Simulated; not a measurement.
# AgI: band gap by functional

AgI, hexagonal, space group P6₃mc (No. 186), a = 4.590 Å and c = 7.520 Å. Every run used the same cell, in the unnamed code. The cell is the measured one.

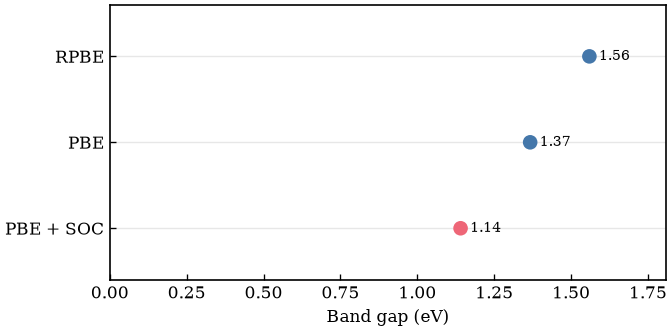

PBE + SOC gives the smallest gap, 1.14 eV, and RPBE the largest, 1.56 eV. Spin–orbit coupling (SOC) lowers the gap of PBE by 0.23 eV. All place the band edges at Γ, so the gap is direct.

Values given without a source come from calculations.

Measured cost of this study's runs, whether or not they are used above (AgI, 4 atoms), all on 2 threads of AMD EPYC 9R45 (Zen 5), shared host:

| program | run | level | k-mesh | cutoff | dense mesh | runs | wall time |
| --- | --- | --- | --- | --- | --- | --- | --- |
| unnamed code | SCF | PBE | 6×6×4 | 420 eV | – | 1 | 1.5 s |
| unnamed code | relaxation of atoms | PBE | 9×9×4 | 420 eV | – | 1 | 12 s |
| unnamed code | SCF | PBE | 9×9×4 | 420 eV | – | 1 | 6.1 s |
| unnamed code | SCF, dense-mesh levels and bands, from a saved state | PBE | 9×9×4 | 420 eV | 18×18×8 | 1 | 18 s |
| unnamed code | SCF and states at listed k-points, from a saved state | PBE | 9×9×4 | 420 eV | – | 1 | 10 s |
| BoltzTraP2 | BoltzTraP2 interpolation and integration | PBE | – | – | 18×18×8 | 1 | 2.8 s |
| unnamed code | relaxation of atoms and states at listed k-points | PBE | 6×6×4 | 420 eV | – | 6 | 3.5 to 9.5 s each |
| unnamed code | DFPT phonons | PBE | 9×9×4 | 420 eV | – | 1 | 1.8 min |
| unnamed code | SCF | PBE, spin-orbit | 9×9×4 | 420 eV | – | 1 | 21 s |
| unnamed code | SCF, dense-mesh levels and bands, from a saved state | PBE, spin-orbit | 9×9×4 | 420 eV | 12×12×8 | 1 | 82 s |
| unnamed code | SCF and states at listed k-points, from a saved state | PBE, spin-orbit | 9×9×4 | 420 eV | – | 1 | 65 s |
| BoltzTraP2 | BoltzTraP2 interpolation and integration | PBE, spin-orbit | – | – | 12×12×8 | 1 | 2.1 s |
